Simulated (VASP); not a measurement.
# The band structure of As

Arsenolamprite (As) in the orthorhombic space group Cmce, with a = 3.650 Å, b = 11.000 Å and c = 4.470 Å. These bands were taken from a PBEsol calculation by VASP (9 × 7 × 9 k-points). Zero is the Fermi level.

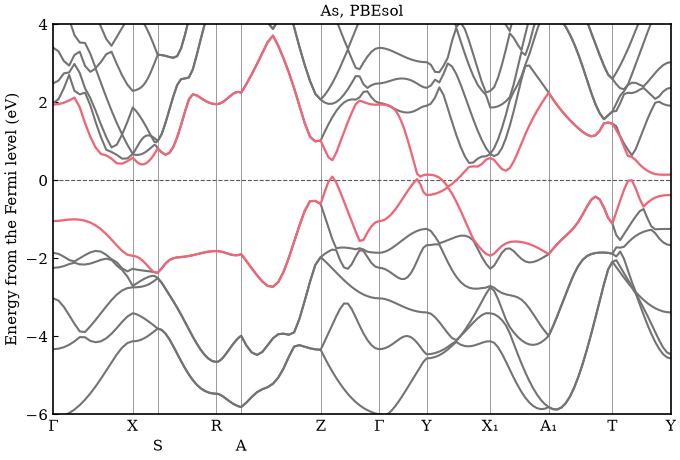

There is no gap: two bands pass through the Fermi level on the path. The lowest of them runs from −2.73 eV between A and Z (about 40 % of the way from A) to 0.09 eV between Z and Γ (about 20 % of the way from Z). Another, higher up, runs from −0.17 eV between Y and X₁ (about 33 % of the way from Y) to 3.71 eV between A and Z (about 40 % of the way from A). Spin–orbit coupling isn't included. As normally takes another structure (R3̄m).

The underlying crystal structure is not the ambient form of As, or its cell was measured under non-ambient conditions.

Cost of the run (VASP, SCF and bands, PBEsol, As, 4 atoms, k-mesh 9×7×9, cutoff 400 eV): 49 s of wall time on 4 MPI ranks of AMD EPYC 7R43 (Zen 3), shared host.
